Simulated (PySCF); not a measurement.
## Run report: CH$_{5}$BGeO, property calculation

CH$_{5}$BGeO, computed with BP86/def2-TZVP, RKS (PySCF 2.14.0).

The geometry comes from this level: PBE0-D4/def2-TZVP.

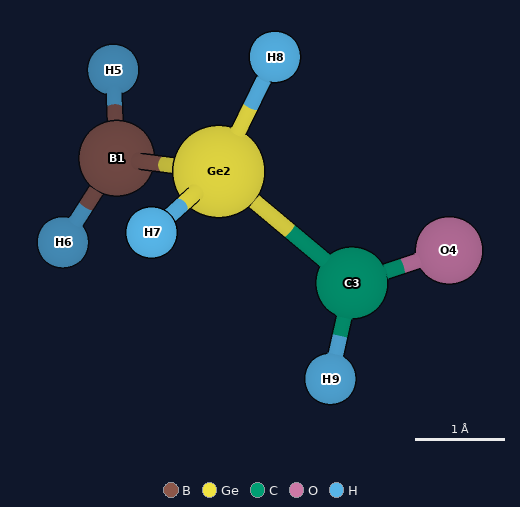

**Figure 1.** The input geometry (ball-and-stick view, seen at a tilt; atoms are numbered from 1 in the order of the input). Sticks mark near contacts. Bond lengths as drawn: B–Ge 2.05 Å, B–H 1.19 Å, C–Ge 2.02 Å, C–H 1.12 Å, C–O 1.20 Å and Ge–H 1.53 to 1.54 Å.

**Input (input.py)**
```python
import numpy
from pyscf import gto, scf, dft, lo

mol = gto.Mole()
mol.atom = '''
B       -0.961500       1.346800      -0.431300
Ge       0.739100       0.233600      -0.157300
C        0.136900      -1.567100       0.540000
O        0.054500      -2.542700      -0.147600
H       -1.354200       1.631800      -1.521100
H       -1.605300       1.676900       0.519000
H        1.619500       0.818700       0.965600
H        1.590500      -0.027500      -1.406800
H       -0.130800      -1.616800       1.622200
'''
mol.basis = 'def2-tzvp'
mol.charge = 0
mol.max_memory = 40
mol.verbose = 4
mol.build()

mf = dft.RKS(mol, xc='bp86')
mf.max_cycle = 60
mf.grids.level = 4
mf.direct_scf_tol = 1e-13
mf.conv_tol = 1e-08
mf.kernel()

etot = mf.e_tot
print('E = %.10f Eh' % etot)
mf.analyze()
quad = mf.quad_moment()
occ = mf.mo_coeff[:, mf.mo_occ > 0]
iaos = lo.vec_lowdin(lo.iao.iao(mol, occ), mf.get_ovlp())
c = iaos.T @ mf.get_ovlp() @ occ
pop_iao, q_iao = scf.hf.mulliken_pop(lo.iao.reference_mol(mol), (c * mf.mo_occ[mf.mo_occ > 0]) @ c.T, numpy.eye(c.shape[0]), verbose=0)
print('IAO charges', numpy.round(q_iao, 4))
```

Launched with:
```bash
OMP_NUM_THREADS=1 python input.py
```

**What the program printed**
```
PySCF version 2.14.0

[INPUT] num. atoms = 9
[INPUT] num. electrons = 56
[INPUT] charge = 0
[INPUT] spin (= nelec alpha-beta = 2S) = 0
[INPUT] symmetry False subgroup None
[INPUT] Mole.unit = angstrom
[INPUT] Symbol           X                Y                Z      unit          X                Y                Z       unit  Magmom
[INPUT]  1 B     -0.961500000000   1.346800000000  -0.431300000000 AA   -1.816971668769   2.545083144564  -0.815038877525 Bohr   0.0
[INPUT]  2 Ge     0.739100000000   0.233600000000  -0.157300000000 AA    1.396696578666   0.441440022698  -0.297253919394 Bohr   0.0
[INPUT]  3 C      0.136900000000  -1.567100000000   0.540000000000 AA    0.258703506453  -2.961389809806   1.020452107265 Bohr   0.0
[INPUT]  4 O      0.054500000000  -2.542700000000  -0.147600000000 AA    0.102990073789  -4.805006616932  -0.278923575986 Bohr   0.0
[INPUT]  5 H     -1.354200000000   1.631800000000  -1.521100000000 AA   -2.559067117886   3.083655090065  -2.874462408076 Bohr   0.0
[INPUT]  6 H     -1.605300000000   1.676900000000   0.519000000000 AA   -3.033577347764   3.168881738283   0.980767858649 Bohr   0.0
[INPUT]  7 H      1.619500000000   0.818700000000   0.965600000000 AA    3.060411458733   1.547118778181   1.824719545880 Bohr   0.0
[INPUT]  8 H      1.590500000000  -0.027500000000  -1.406800000000 AA    3.005609401121  -0.051967468426  -2.658466712038 Bohr   0.0
[INPUT]  9 H     -0.130800000000  -1.616800000000   1.622200000000 AA   -0.247176177093  -3.055309198197   3.065513719269 Bohr   0.0

nuclear repulsion = 231.970287320845
number of shells = 69
number of NR pGTOs = 278
number of NR cGTOs = 171
basis = def2-tzvp
ecp = {}

******** <class 'pyscf.dft.rks.RKS'> ********
method = RKS
initial guess = minao
damping factor = 0
level_shift factor = 0
DIIS = <class 'pyscf.scf.diis.CDIIS'>
diis_start_cycle = 1
diis_space = 8
diis_damp = 0
SCF conv_tol = 1e-08
SCF conv_tol_grad = None
SCF max_cycles = 60
direct_scf = True
direct_scf_tol = 1e-13
XC library pyscf.dft.libxc version 7.0.0
    S. Lehtola, C. Steigemann, M. J.T. Oliveira, and M. A.L. Marques.,  SoftwareX 7, 1–5 (2018)
XC functionals = bp86
    A. D. Becke.,  Phys. Rev. A 38, 3098 (1988)
    J. P. Perdew.,  Phys. Rev. B 33, 8822 (1986)
radial grids:
    Treutler-Ahlrichs [JCP 102, 346 (1995); DOI:10.1063/1.469408] (M4) radial grids

becke partition: Becke, JCP 88, 2547 (1988); DOI:10.1063/1.454033
pruning grids: <function nwchem_prune>
grids dens level: 4
symmetrized grids: False
atomic radii adjust function: <function treutler_atomic_radii_adjust>
small_rho_cutoff = 0
Set gradient conv threshold to 0.0001
Initial guess from minao.
tot grids = 193704
init E= -2217.9535864551
  HOMO = -0.2787188647127  LUMO = -0.170786941077175  gap/eV = 2.93698
cycle= 1 E= -2218.27557586019  delta_E= -0.322  |g|= 1.14  |ddm|= 2.33
  HOMO = -0.135258095103012  LUMO = -0.0702220446023745  gap/eV = 1.76972
cycle= 2 E= -2215.6391191469  delta_E= 2.64  |g|= 3.03  |ddm|= 2.05
  HOMO = -0.21646390086729  LUMO = -0.151685589180154  gap/eV = 1.76271
cycle= 3 E= -2218.06960856997  delta_E= -2.43  |g|= 1.14  |ddm|=  2.1
  HOMO = -0.22819601347445  LUMO = -0.118078782352747  gap/eV = 2.99644
cycle= 4 E= -2218.41719213861  delta_E= -0.348  |g|= 0.312  |ddm|= 0.821
  HOMO = -0.23715624205483  LUMO = -0.140490246746491  gap/eV = 2.63042
cycle= 5 E= -2218.41146041144  delta_E= 0.00573  |g|= 0.305  |ddm|= 0.297
  HOMO = -0.215047015607254  LUMO = -0.138942670122219  gap/eV = 2.07090
cycle= 6 E= -2218.44080326586  delta_E= -0.0293  |g|= 0.0418  |ddm|= 0.328
  HOMO = -0.216138982750586  LUMO = -0.134427690606743  gap/eV = 2.22348
cycle= 7 E= -2218.44129249384  delta_E= -0.000489  |g|= 0.0157  |ddm|= 0.0593
  HOMO = -0.21676201185835  LUMO = -0.136502812077241  gap/eV = 2.18396
cycle= 8 E= -2218.44138828959  delta_E= -9.58e-05  |g|= 0.0052  |ddm|= 0.0213
  HOMO = -0.216344588986772  LUMO = -0.136257425183286  gap/eV = 2.17928
cycle= 9 E= -2218.44139497885  delta_E= -6.69e-06  |g|= 0.00158  |ddm|= 0.0057
  HOMO = -0.216338774617427  LUMO = -0.136317985706552  gap/eV = 2.17748
cycle= 10 E= -2218.44139563966  delta_E= -6.61e-07  |g|= 0.000493  |ddm|= 0.00132
  HOMO = -0.216294682062816  LUMO = -0.136312787493283  gap/eV = 2.17642
cycle= 11 E= -2218.44139570278  delta_E= -6.31e-08  |g|= 9.8e-05  |ddm|= 0.000591
  HOMO = -0.216303525333181  LUMO = -0.136319240334636  gap/eV = 2.17648
cycle= 12 E= -2218.44139570525  delta_E= -2.46e-09  |g|= 2.66e-05  |ddm|= 0.000133
  HOMO = -0.216304690824678  LUMO = -0.136315846316927  gap/eV = 2.17661
```

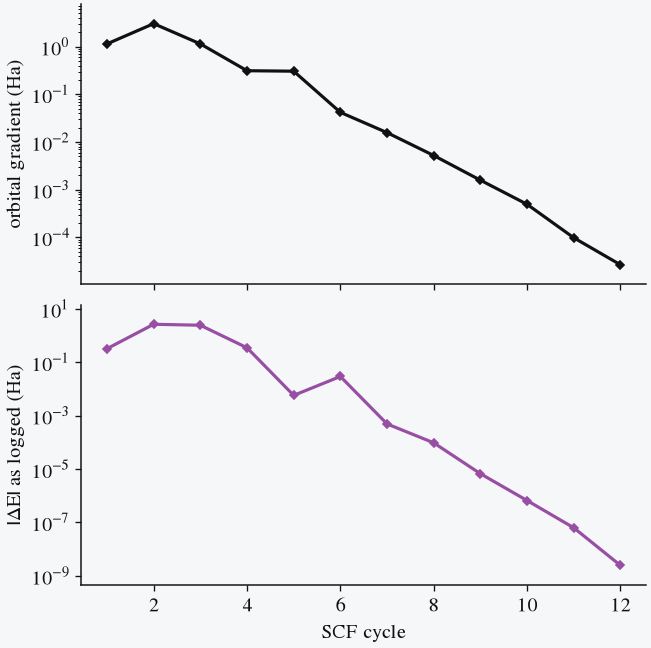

**Figure 2.** Convergence of the self-consistent field: orbital gradient and size of the energy change against the SCF cycle. The residual comes down, with one marked jump up, by a factor of about 2.5, at step 2.

```
Extra cycle  E= -2218.44139570464  delta_E= 6.08e-10  |g|= 5.97e-05  |ddm|= 7.8e-05
converged SCF energy = -2218.44139570464
E = -2218.4413957046 Eh
**** SCF Summaries ****
Total Energy =                       -2218.441395704636761
Nuclear Repulsion Energy =             231.970287320844619
One-electron Energy =                -3547.093959936792999
Two-electron Energy =                 1096.682276911311192
Two-electron Coulomb Energy =         1195.835472666489750
DFT Exchange-Correlation Energy =      -99.153195755178459
HOMO-LUMO gap [eV] =                     2.176607325194183
**** MO energy ****
MO #1   energy= -397.178264295956  occ= 2
MO #2   energy= -49.1850587628722  occ= 2
MO #3   energy= -43.7975210836197  occ= 2
MO #4   energy= -43.7970065415568  occ= 2
MO #5   energy= -43.7965598951356  occ= 2
MO #6   energy= -18.7993545529748  occ= 2
MO #7   energy= -10.0001963484814  occ= 2
MO #8   energy= -6.55284547556371  occ= 2
MO #9   energy= -5.96971170407942  occ= 2
MO #10  energy= -4.186741435806    occ= 2
MO #11  energy= -4.18547918883297  occ= 2
MO #12  energy= -4.1840002245226   occ= 2
MO #13  energy= -1.09484138347632  occ= 2
MO #14  energy= -1.0941161175659   occ= 2
MO #15  energy= -1.09227123940552  occ= 2
MO #16  energy= -1.09135990907522  occ= 2
MO #17  energy= -1.09132234720042  occ= 2
MO #18  energy= -0.993280883786205 occ= 2
MO #19  energy= -0.579258260274571 occ= 2
MO #20  energy= -0.510530644239871 occ= 2
MO #21  energy= -0.449349411758896 occ= 2
MO #22  energy= -0.423051590794166 occ= 2
MO #23  energy= -0.38476996144862  occ= 2
MO #24  energy= -0.374006718609196 occ= 2
MO #25  energy= -0.337798315832678 occ= 2
MO #26  energy= -0.303592550980678 occ= 2
MO #27  energy= -0.279187878395456 occ= 2
MO #28  energy= -0.216304690824678 occ= 2
MO #29  energy= -0.136315846316927 occ= 0
MO #30  energy= -0.0956203910367933 occ= 0
MO #31  energy= 0.00880036462881184 occ= 0
MO #32  energy= 0.0159631010300486 occ= 0
MO #33  energy= 0.0207654786013651 occ= 0
MO #34  energy= 0.0419654495303498 occ= 0
MO #35  energy= 0.0620813860468409 occ= 0
MO #36  energy= 0.0789355778949969 occ= 0
MO #37  energy= 0.0950702602452887 occ= 0
MO #38  energy= 0.101956020513154  occ= 0
MO #39  energy= 0.115174612794889  occ= 0
MO #40  energy= 0.128731813653331  occ= 0
MO #41  energy= 0.143996696059587  occ= 0
MO #42  energy= 0.154290805942388  occ= 0
MO #43  energy= 0.187366881706827  occ= 0
MO #44  energy= 0.204036234988195  occ= 0
MO #45  energy= 0.213623509204245  occ= 0
MO #46  energy= 0.250136438019541  occ= 0
MO #47  energy= 0.281332029277652  occ= 0
MO #48  energy= 0.294991456484127  occ= 0
MO #49  energy= 0.306028018935802  occ= 0
MO #50  energy= 0.332100428787692  occ= 0
MO #51  energy= 0.335393150167729  occ= 0
MO #52  energy= 0.36524291699369   occ= 0
MO #53  energy= 0.383000639563048  occ= 0
MO #54  energy= 0.385570535308795  occ= 0
MO #55  energy= 0.40153889080145   occ= 0
MO #56  energy= 0.41529831944884   occ= 0
MO #57  energy= 0.420836214953017  occ= 0
MO #58  energy= 0.435123945474171  occ= 0
MO #59  energy= 0.446614254686848  occ= 0
MO #60  energy= 0.473377649843539  occ= 0
MO #61  energy= 0.492429970496747  occ= 0
MO #62  energy= 0.508578670600119  occ= 0
MO #63  energy= 0.541860485567196  occ= 0
MO #64  energy= 0.549445463126879  occ= 0
MO #65  energy= 0.589081360702357  occ= 0
MO #66  energy= 0.609427956878859  occ= 0
MO #67  energy= 0.682903491777853  occ= 0
MO #68  energy= 0.702174541416132  occ= 0
MO #69  energy= 0.730690057460167  occ= 0
MO #70  energy= 0.740797137150295  occ= 0
MO #71  energy= 0.772434248016218  occ= 0
MO #72  energy= 0.811478759378774  occ= 0
MO #73  energy= 0.822787122102465  occ= 0
MO #74  energy= 0.83457207570384   occ= 0
MO #75  energy= 0.883627567347773  occ= 0
MO #76  energy= 0.89548586903328   occ= 0
MO #77  energy= 0.920465886476305  occ= 0
MO #78  energy= 0.940503145740708  occ= 0
MO #79  energy= 0.951334888857346  occ= 0
MO #80  energy= 0.98346270218007   occ= 0
MO #81  energy= 1.02651408095143   occ= 0
MO #82  energy= 1.06680386618652   occ= 0
MO #83  energy= 1.08076356775873   occ= 0
MO #84  energy= 1.11601435690355   occ= 0
MO #85  energy= 1.15070050340291   occ= 0
MO #86  energy= 1.16480420777311   occ= 0
MO #87  energy= 1.22712525781035   occ= 0
MO #88  energy= 1.25669690213318   occ= 0
MO #89  energy= 1.29798785814479   occ= 0
MO #90  energy= 1.33610228617806   occ= 0
MO #91  energy= 1.36153991464682   occ= 0
MO #92  energy= 1.40217597423828   occ= 0
MO #93  energy= 1.4365294739527    occ= 0
MO #94  energy= 1.47186110704763   occ= 0
MO #95  energy= 1.49246178820412   occ= 0
MO #96  energy= 1.56519492312059   occ= 0
MO #97  energy= 1.57112843870459   occ= 0
MO #98  energy= 1.64470729346144   occ= 0
MO #99  energy= 1.69560754548748   occ= 0
MO #100 energy= 1.7072583066324    occ= 0
MO #101 energy= 1.71701241203103   occ= 0
MO #102 energy= 1.73245891405928   occ= 0
MO #103 energy= 1.76022944337534   occ= 0
MO #104 energy= 1.77505462820312   occ= 0
MO #105 energy= 1.78760123584429   occ= 0
MO #106 energy= 1.83197012352389   occ= 0
MO #107 energy= 1.85368275240931   occ= 0
MO #108 energy= 1.88538051371122   occ= 0
MO #109 energy= 1.88890027609858   occ= 0
MO #110 energy= 1.91364824097698   occ= 0
MO #111 energy= 1.94079293938457   occ= 0
MO #112 energy= 1.9583567410968    occ= 0
MO #113 energy= 1.98262526803416   occ= 0
MO #114 energy= 2.06810688102159   occ= 0
MO #115 energy= 2.095239055208     occ= 0
MO #116 energy= 2.11261372604929   occ= 0
MO #117 energy= 2.16737942924892   occ= 0
MO #118 energy= 2.18006864298595   occ= 0
MO #119 energy= 2.24362062663608   occ= 0
MO #120 energy= 2.2769582934623    occ= 0
MO #121 energy= 2.28920165483085   occ= 0
MO #122 energy= 2.33764756973754   occ= 0
MO #123 energy= 2.38278050044448   occ= 0
MO #124 energy= 2.48404748677214   occ= 0
MO #125 energy= 2.5040493647836    occ= 0
MO #126 energy= 2.53429772378215   occ= 0
MO #127 energy= 2.58585462161801   occ= 0
MO #128 energy= 2.63064453385077   occ= 0
MO #129 energy= 2.69327430696066   occ= 0
MO #130 energy= 2.71412108985181   occ= 0
MO #131 energy= 2.75601628607618   occ= 0
MO #132 energy= 2.76179522445119   occ= 0
MO #133 energy= 2.80731949549534   occ= 0
MO #134 energy= 2.85631646576965   occ= 0
MO #135 energy= 2.86145769471375   occ= 0
MO #136 energy= 2.88091160629607   occ= 0
MO #137 energy= 2.90060778506152   occ= 0
MO #138 energy= 2.91955419008618   occ= 0
MO #139 energy= 2.92944674761944   occ= 0
MO #140 energy= 2.96418307400915   occ= 0
MO #141 energy= 3.02064283773445   occ= 0
MO #142 energy= 3.04285394852978   occ= 0
MO #143 energy= 3.05759968963455   occ= 0
MO #144 energy= 3.10137379667259   occ= 0
MO #145 energy= 3.18364907951028   occ= 0
MO #146 energy= 3.20153432429529   occ= 0
MO #147 energy= 3.26681973902136   occ= 0
MO #148 energy= 3.48561362899882   occ= 0
MO #149 energy= 3.5559001308411    occ= 0
MO #150 energy= 3.65284676110866   occ= 0
MO #151 energy= 3.96177998201846   occ= 0
MO #152 energy= 4.19041913862355   occ= 0
MO #153 energy= 4.23351722675095   occ= 0
MO #154 energy= 4.46575985839531   occ= 0
MO #155 energy= 4.80510574120137   occ= 0
MO #156 energy= 5.02490241172751   occ= 0
MO #157 energy= 5.04118120126121   occ= 0
MO #158 energy= 5.35512849199755   occ= 0
MO #159 energy= 5.43036847949669   occ= 0
MO #160 energy= 5.73856289640075   occ= 0
MO #161 energy= 5.93075764682095   occ= 0
MO #162 energy= 6.09522660439982   occ= 0
MO #163 energy= 6.1616624439176    occ= 0
MO #164 energy= 6.17898297293904   occ= 0
MO #165 energy= 6.24846030397102   occ= 0
MO #166 energy= 6.61729927743351   occ= 0
MO #167 energy= 6.69554949022653   occ= 0
MO #168 energy= 6.88647899873956   occ= 0
MO #169 energy= 14.0253369024365   occ= 0
MO #170 energy= 22.2058296621719   occ= 0
MO #171 energy= 43.2433823025683   occ= 0
 ** Mulliken pop on meta-lowdin orthogonal AOs  **
 ** Mulliken pop  **
pop of  0 B 1s            1.99969
pop of  0 B 2s            0.99874
pop of  0 B 3s            0.00345
pop of  0 B 4s            0.00034
pop of  0 B 5s            0.00024
pop of  0 B 2px           0.76425
pop of  0 B 2py           0.32337
pop of  0 B 2pz           1.04700
pop of  0 B 3px           0.00449
pop of  0 B 3py           0.00212
pop of  0 B 3pz           0.00645
pop of  0 B 4px           0.00011
pop of  0 B 4py           0.00026
pop of  0 B 4pz           0.00034
pop of  0 B 3dxy          0.00164
pop of  0 B 3dyz          0.00022
pop of  0 B 3dz^2         0.00162
pop of  0 B 3dxz          0.00065
pop of  0 B 3dx2-y2       0.00049
pop of  0 B 4dxy          0.00008
pop of  0 B 4dyz          0.00028
pop of  0 B 4dz^2         0.00025
pop of  0 B 4dxz          0.00047
pop of  0 B 4dx2-y2       0.00005
pop of  0 B 4f-3          0.00023
pop of  0 B 4f-2          0.00029
pop of  0 B 4f-1          0.00020
pop of  0 B 4f+0          0.00011
pop of  0 B 4f+1          0.00052
pop of  0 B 4f+2          0.00008
pop of  0 B 4f+3          0.00007
pop of  1 Ge 1s           1.99998
pop of  1 Ge 2s           1.99965
pop of  1 Ge 3s           1.99893
pop of  1 Ge 4s           1.17426
pop of  1 Ge 5s           0.00359
pop of  1 Ge 6s           0.00111
pop of  1 Ge 2px          1.99995
pop of  1 Ge 2py          1.99995
pop of  1 Ge 2pz          1.99995
pop of  1 Ge 3px          1.99980
pop of  1 Ge 3py          1.99978
pop of  1 Ge 3pz          1.99981
pop of  1 Ge 4px          0.88290
pop of  1 Ge 4py          0.80391
pop of  1 Ge 4pz          0.86048
pop of  1 Ge 5px          0.00678
pop of  1 Ge 5py          0.00676
pop of  1 Ge 5pz          0.00737
pop of  1 Ge 6px          0.00012
pop of  1 Ge 6py          0.00018
pop of  1 Ge 6pz          0.00017
pop of  1 Ge 3dxy         1.99858
pop of  1 Ge 3dyz         1.99875
pop of  1 Ge 3dz^2        1.99874
pop of  1 Ge 3dxz         1.99842
pop of  1 Ge 3dx2-y2      1.99865
pop of  1 Ge 4dxy         0.00154
pop of  1 Ge 4dyz         0.00169
pop of  1 Ge 4dz^2        0.00180
pop of  1 Ge 4dxz         0.00263
pop of  1 Ge 4dx2-y2      0.00097
pop of  1 Ge 5dxy         0.00034
pop of  1 Ge 5dyz         0.00086
pop of  1 Ge 5dz^2        0.00080
pop of  1 Ge 5dxz         0.00044
pop of  1 Ge 5dx2-y2      0.00059
pop of  1 Ge 6dxy         0.00030
pop of  1 Ge 6dyz         0.00068
pop of  1 Ge 6dz^2        0.00055
pop of  1 Ge 6dxz         0.00067
pop of  1 Ge 6dx2-y2      0.00061
pop of  1 Ge 4f-3         0.00026
pop of  1 Ge 4f-2         0.00044
pop of  1 Ge 4f-1         0.00010
pop of  1 Ge 4f+0         0.00020
pop of  1 Ge 4f+1         0.00083
pop of  1 Ge 4f+2         0.00021
pop of  1 Ge 4f+3         0.00008
pop of  2 C 1s            1.99987
pop of  2 C 2s            1.06826
pop of  2 C 3s            0.00767
pop of  2 C 4s            0.00142
pop of  2 C 5s            0.00023
pop of  2 C 2px           0.76912
pop of  2 C 2py           0.96869
pop of  2 C 2pz           1.01987
pop of  2 C 3px           0.00158
pop of  2 C 3py           0.01144
pop of  2 C 3pz           0.00744
pop of  2 C 4px           0.00028
pop of  2 C 4py           0.00126
pop of  2 C 4pz           0.00102
pop of  2 C 3dxy          0.00174
pop of  2 C 3dyz          0.00249
pop of  2 C 3dz^2         0.00323
pop of  2 C 3dxz          0.00113
pop of  2 C 3dx2-y2       0.00194
pop of  2 C 4dxy          0.00029
pop of  2 C 4dyz          0.00032
pop of  2 C 4dz^2         0.00036
pop of  2 C 4dxz          0.00008
pop of  2 C 4dx2-y2       0.00024
pop of  2 C 4f-3          0.00041
pop of  2 C 4f-2          0.00014
pop of  2 C 4f-1          0.00028
pop of  2 C 4f+0          0.00086
pop of  2 C 4f+1          0.00027
pop of  2 C 4f+2          0.00078
pop of  2 C 4f+3          0.00031
pop of  3 O 1s            1.99993
pop of  3 O 2s            1.67895
pop of  3 O 3s            0.00915
pop of  3 O 4s            0.00041
pop of  3 O 5s            0.00005
pop of  3 O 2px           1.33739
pop of  3 O 2py           1.56727
pop of  3 O 2pz           1.68748
pop of  3 O 3px           0.00202
pop of  3 O 3py           0.00315
pop of  3 O 3pz           0.00602
pop of  3 O 4px           0.00002
pop of  3 O 4py           0.00014
pop of  3 O 4pz           0.00009
pop of  3 O 3dxy          0.00197
pop of  3 O 3dyz          0.00646
pop of  3 O 3dz^2         0.00152
pop of  3 O 3dxz          0.00099
pop of  3 O 3dx2-y2       0.00360
pop of  3 O 4dxy          0.00004
pop of  3 O 4dyz          0.00041
pop of  3 O 4dz^2         0.00004
pop of  3 O 4dxz          0.00002
pop of  3 O 4dx2-y2       0.00023
pop of  3 O 4f-3          0.00014
pop of  3 O 4f-2          0.00011
pop of  3 O 4f-1          0.00022
pop of  3 O 4f+0          0.00017
pop of  3 O 4f+1          0.00001
pop of  3 O 4f+2          0.00046
pop of  3 O 4f+3          0.00005
pop of  4 H 1s            0.95273
pop of  4 H 2s            0.00400
pop of  4 H 3s            0.00122
pop of  4 H 2px           0.00013
pop of  4 H 2py           0.00006
pop of  4 H 2pz           0.00088
pop of  5 H 1s            0.95780
pop of  5 H 2s            0.00381
pop of  5 H 3s            0.00117
pop of  5 H 2px           0.00032
pop of  5 H 2py           0.00009
pop of  5 H 2pz           0.00066
pop of  6 H 1s            1.02507
pop of  6 H 2s            0.00341
pop of  6 H 3s            0.00039
pop of  6 H 2px           0.00063
pop of  6 H 2py           0.00037
pop of  6 H 2pz           0.00093
pop of  7 H 1s            1.02726
pop of  7 H 2s            0.00396
pop of  7 H 3s            0.00036
pop of  7 H 2px           0.00058
pop of  7 H 2py           0.00012
pop of  7 H 2pz           0.00124
pop of  8 H 1s            0.90699
pop of  8 H 2s            0.00633
pop of  8 H 3s            0.00348
pop of  8 H 2px           0.00010
pop of  8 H 2py           0.00026
pop of  8 H 2pz           0.00090
 ** Mulliken atomic charges  **
charge of    0B =     -0.15808
charge of    1Ge =      0.24485
charge of    2C =      0.12699
charge of    3O =     -0.30853
charge of    4H =      0.04098
charge of    5H =      0.03615
charge of    6H =     -0.03080
charge of    7H =     -0.03351
charge of    8H =      0.08194
Dipole moment(X, Y, Z, Debye): -0.08069,  1.41055,  1.08133
Traceless quadrupole moment (Debye*A):

IAO charges [-0.1839  0.3563  0.0753 -0.3148  0.0399  0.0349 -0.0564 -0.0577  0.1064]
```

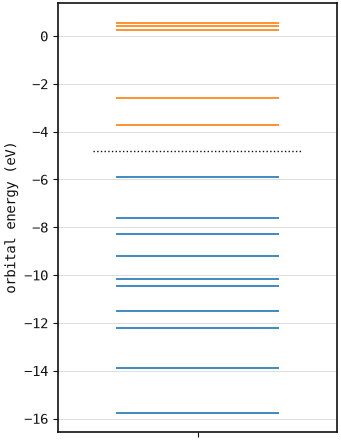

**Figure 3.** Orbital energies near the frontier; the dotted line parts filled from empty levels, and levels within 0.02 eV of each other stand side by side. Highest filled −5.89 eV, lowest empty −3.71 eV, 2.18 eV apart.

**Summary**

- outcome: converged
- total energy: −2218.441396 hartree
- basis functions: 171
- HOMO: −5.89 eV
- LUMO: −3.71 eV
- dipole moment: 1.78 D
- hardware: 1 thread of Arm Neoverse V2, 24 GiB of memory available, shared host
- wall time: 86 s
- peak memory: 0.14 GiB
